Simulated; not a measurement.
# Zone-centre vibrations of CdBr₂

CdBr₂ (space group R3̄m, No. 166), a = 3.913 Å and c = 18.347 Å. Zone-centre modes computed with LDA by linear response (a plane-wave cutoff of 420 eV and 9 × 9 × 9 k-points), at the computed lattice constants. Each line is drawn with a width of 10 cm⁻¹, chosen for the plot; the lines are those of transverse modes, and the longitudinal ones of polar modes lie higher.

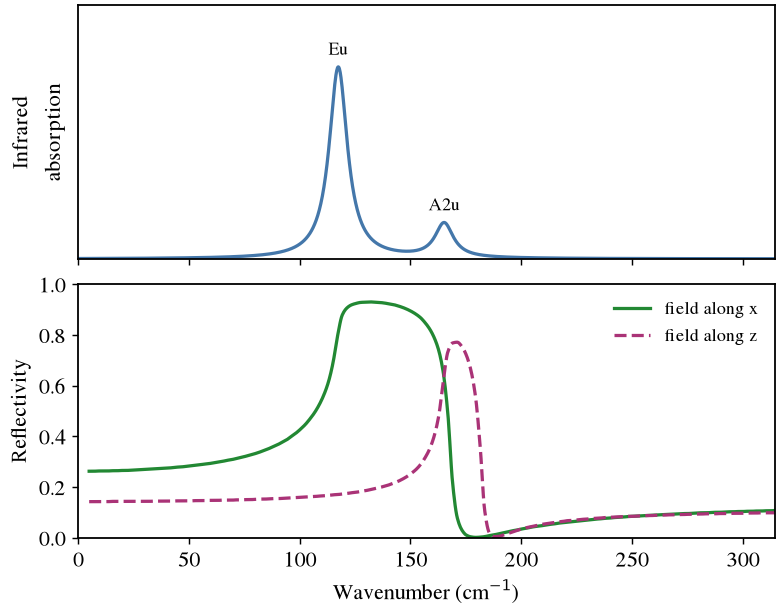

Of the 9 modes at the zone centre three are acoustic. The other 6 lie at four frequencies. In the infrared spectrum the Eu mode at 117.4 cm⁻¹ stands out. With the field along x more than 80 % of the light is reflected from about 115 to 160 cm⁻¹: the reststrahlen band. The reflectivity treats each mode as an oscillator whose damping is assumed to be 2 % of its frequency.

| frequency (cm⁻¹) | modes | symmetry | infrared (strongest = 100) |
| --- | --- | --- | --- |
| 81.9 | 2 | Eg | 0 |
| 117.4 | 2 | Eu | 100 |
| 149.8 | 1 | A1g | 0 |
| 165.2 | 1 | A2u | 18 |

Cost of the run (DFPT phonons, LDA, CdBr2, 3 atoms, k-mesh 9×9×9, cutoff 420 eV): 2.2 min of wall time on 4 threads of Arm Neoverse V1, shared host.
